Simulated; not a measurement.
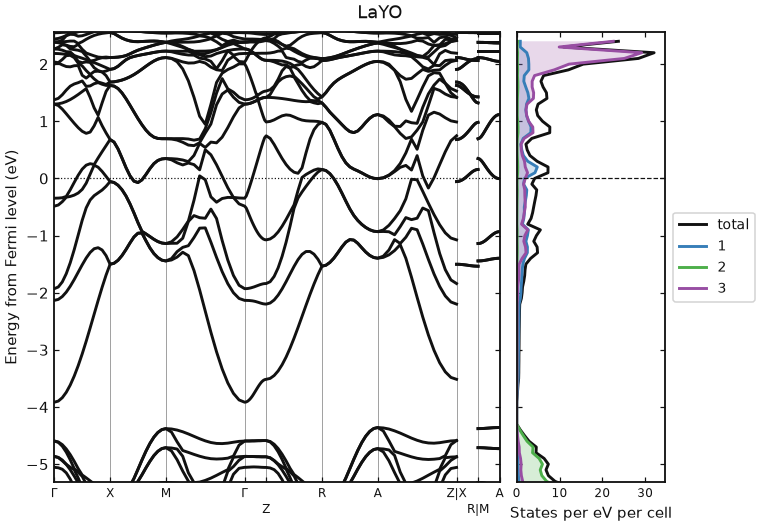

Band structure and density of states. Energies are counted from the Fermi level. The partial curves are projected on Löwdin-orthogonalised atomic shells.

Structure: LaYO, space group P4/nmm, 6 atoms in the cell; a = 3.74 Å, b = 3.74 Å, c = 9.70 Å, α = 90.00°, β = 90.00°, γ = 90.00°.

DFT r2SCAN, scalar-relativistic, plane waves, PAW, no spin polarisation, 10×10×4 k mesh, Gaussian smearing of 0.1 eV.

Question: Assign each number in the legend. The candidates: La, O, Y.

Answer: 1 is Y; 2 is O; 3 is La.

Question: Metal, semiconductor or insulator?

Answer: A metal: bands cross the Fermi level along this path.

The structure is an invented one, so it need not be a known or stable phase.

The r2SCAN single point behind this (6 atoms in its input) needed 89 s (wall time) on one thread of Intel Xeon Platinum 8559C (Emerald Rapids), with a peak memory of 1.1 GiB. The host was shared, so the time is rough. The program was a development build.
